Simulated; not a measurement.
**SrCa: density, localisation and related maps**

```
Sr Ca
1.0
     4.13475    0.00000    0.00000
    -2.06737    3.58080    0.00000
     0.00000    0.00000   20.20497
Sr Ca
3 3
Direct
  0.33333 0.66667 0.16667
  0.00000 0.00000 0.50000
  0.66667 0.33333 0.83333
  0.00000 0.00000 0.00000
  0.66667 0.33333 0.33333
  0.33333 0.66667 0.66667
```

Space group R-3m; a structure from a database of computed crystals, not necessarily the ambient phase.

The calculation used DFT r2SCAN, scalar-relativistic, plane waves, PAW.

Core electrons are frozen (PAW), and the valence fields are smoothed inside the atomic spheres.

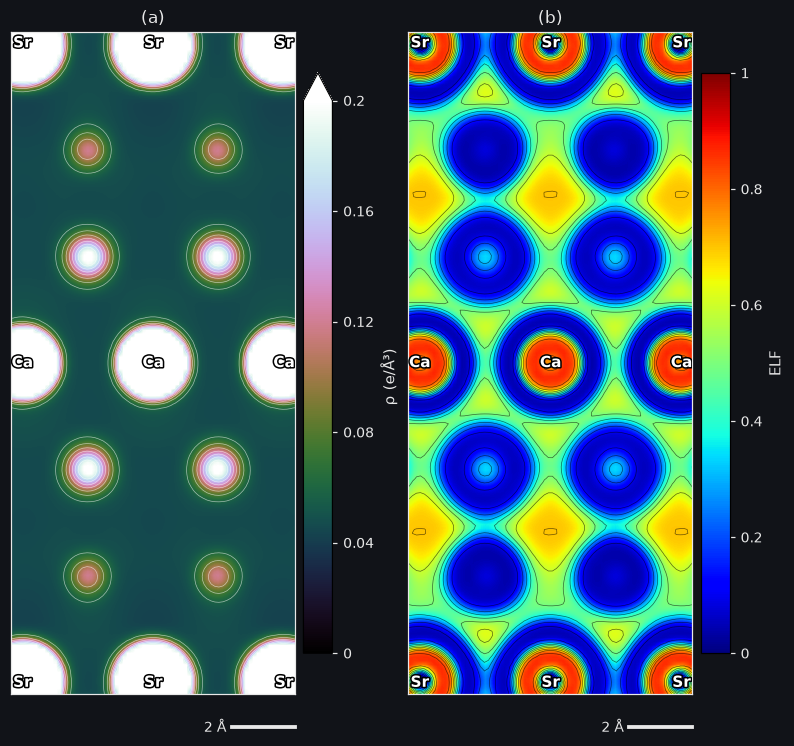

Figure 1. (a) valence electron density; (b) electron localisation function on the (010) plane of the conventional cell.

### Read the bonding off the picture.

- Atoms in the plane: Sr and Ca.
- Sr–Sr (4.13 Å): ρ at the midpoint is about 0.04 e/Å³; the ELF is about 0.25 at the midpoint (no localised pair shows between them).
- Ca–Ca (4.13 Å): the density is about 0.05 e/Å³ at the midpoint; the ELF is about 0.45 at the midpoint: no shared electron pair shows on this line.
- Between the atoms the lowest density in this plane is 0.04 e/Å³.
- The ELF has a maximum of about 0.70 in the space between the atoms, 2.7 Å from four Ca and Sr atoms, on no atom or two-centre bond.
- The features right at Sr and Ca lie inside the PAW spheres, where the map follows smoothed inner orbitals and isn't to be read closely.

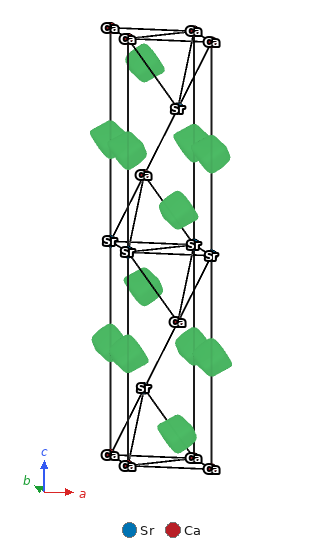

Figure 2. Isosurface of the electron localisation function at 0.65 (green), seen slightly off an axis. Core shells and regions of very low density are left out. Sticks mark near contacts.

### What do the ELF domains correspond to?

The ELF exceeds this value in six pockets between the atoms, centred on no nucleus (multi-centre or interstitial), counted in one cell of 6 atoms. Regions shared between cells count once.


Sr–Ca (4.13 Å): the ELF is about 0.35 at the midpoint: no localised pair shows between them.

### Does the calculation give a band gap?

It is metallic or semimetallic at this level of theory: no gap opens.

Cost: the r2SCAN single point behind this (2 atoms in its input) took 2.2 min of wall time on one thread of Arm Neoverse V2, with a peak memory of 1.2 GiB. Command: `dft run input.yaml --threads 1 --pin off --max-ram 2560MiB --backend cpu --events-out ev --progress --plain --runs-dir out`. The host was shared, so the time is rough. The program was a development build.
